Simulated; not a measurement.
# Atoms in La₄Sb₃

La₄Sb₃ in the cubic space group I4̄3d, a = 9.715 Å. This is the relaxed structure, by PBE.

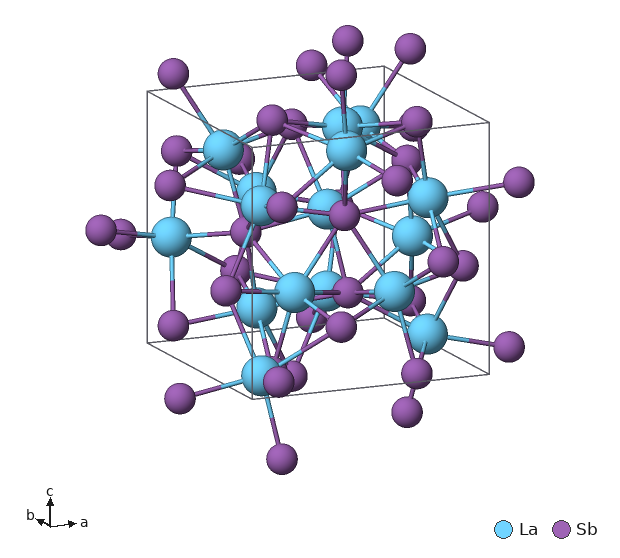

The frame is the conventional cell. Atoms beyond the cell are drawn where they complete the neighbours of those inside.

Each La has six Sb neighbours, three at 3.23 Å and three at 3.50 Å. Each Sb is bound to eight La. Taken together, the bonds run through the whole crystal in three dimensions.

With 4 formula units in a cell of 917.0 Å³ the density is 6.67 g/cm³. The relaxed cell's volume is 2.1 % larger than the measured one.

Measured cost: 59 s on 4 threads of Intel Xeon Platinum 8375C at 2.90GHz (Ice Lake), shared host (cell relaxation, PBE, La4Sb3, 14 atoms, k-mesh 5×5×5, cutoff 420 eV).
